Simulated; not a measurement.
# Direct or indirect: SnSeS sheet (P3m1)

```
Sn Se S
1.0
     3.78735    0.00000    0.00000
    -1.89367    3.27994    0.00000
     0.00000    0.00000   29.69377
Sn Se S
1 1 1
Cartesian
  0.0000 0.0000 9.5804
  0.0000 2.1866 7.9653
  1.8937 1.0933 11.0379
```

Method: PBE, independent particles, without spin-orbit coupling, line width 0.15 eV (Gaussian). The band structure gives a fundamental gap of 0.97 eV. The spectrum of vertical transitions near the edge:

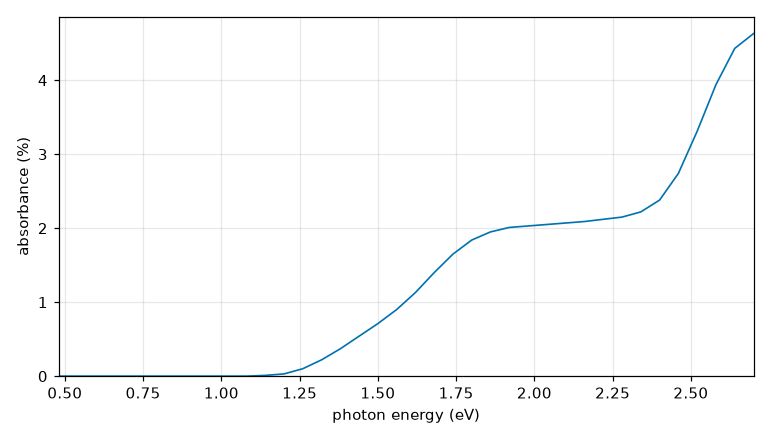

(1) Is the gap direct or indirect, and about where do vertical transitions set in?

Results:

(1) Indirect, by the band path, whose least direct gap is 1.36 eV. The curves fit this: they stay near zero above 0.97 eV and rise only from about 1.4 eV, though a forbidden direct transition would look alike. Lines are broadened by 0.15 eV, which spreads the edge, and phonons, which would give weak absorption from the fundamental gap up, are left out.

Note: cells built here by substitution need not match a known phase.

What the underlying runs cost (PBE, SnSeS, 3 atoms, k-mesh 8×8×1, cutoff 420 eV), all on 4 threads of AMD EPYC 9R45 (Zen 5), shared host:

| run | dense mesh | wall time |
| --- | --- | --- |
| cell relaxation | – | 7.7 s |
| SCF and bands | – | 4.5 s |
| SCF and optical response | 15×15×1 | 20 s |

[Logs are printed without paths, hosts, clocks, repeated set-up lines and the standing remarks that a program may print on its own settings, such as how far it seeks lower states.]
